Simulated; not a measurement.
# Exchange couplings of CrSBr

CrSBr in the orthorhombic space group Pmmn; a = 3.540 Å, b = 4.755 Å and c = 8.394 Å. The couplings belong to the ferromagnetic state, computed with PBEsol+U (a plane-wave cutoff of 420 eV and 8 × 6 × 4 k-points), with U = 3.5 eV on Cr d; the moments are 2.95 μB on Cr, counted near the atoms alone. They come from small turns of the moments, whose directions were held while everything else could respond. Energies follow E = −Σ J(ij) e(i)·e(j) over all i ≠ j (each pair enters twice) with unit vectors e; J > 0 favours parallel moments.

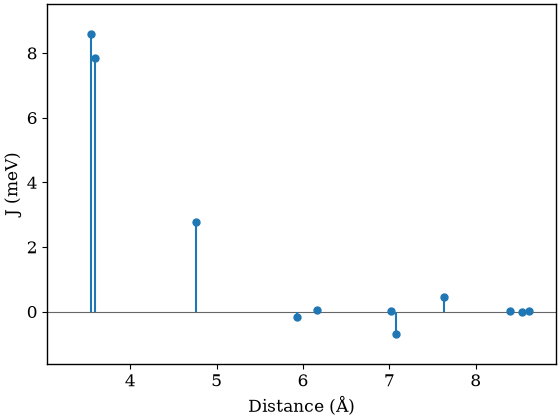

The strongest coupling, 8.59 meV, joins Cr–Cr pairs 3.54 Å apart (2 neighbours) and favours parallel moments. The next strongest, 7.86 meV at 3.60 Å, also favours parallel moments. No pair farther apart than 4.76 Å has more than a tenth of the largest coupling (pairs were taken out to 12.0 Å). As a check, the couplings were set against total energies of other collinear orders: the costliest of the four lies 72.7 meV a magnetic atom above this state in self-consistent runs, and 79.1 meV by the couplings. The real crystal has ferromagnetic layers that alternate in direction below about 132 K (arXiv:2007.10715); the couplings found here favour parallel layers instead, against experiment. The cell is a computed one from the Materials Project, not a measured one.

What the underlying runs cost (PBEsol+U, spin-polarised, CrSBr, cutoff 420 eV), all on 4 threads of Arm Neoverse V2, shared host:

| run | atoms | k-mesh | wall time |
| --- | --- | --- | --- |
| SCF | 6 | 8×6×4 | 25 s |
| SCF | 12 | 5×6×3 | 17 s |
| SCF | 12 | 8×3×4 | 18 s |
| SCF | 12 | 4×6×4 | 25 s |
| SCF, exchange couplings and bands, from a saved state | 6 | 8×6×4 | 3.5 min |

Each time is that of one step. Some steps read the files of earlier runs, which need not all be listed here.
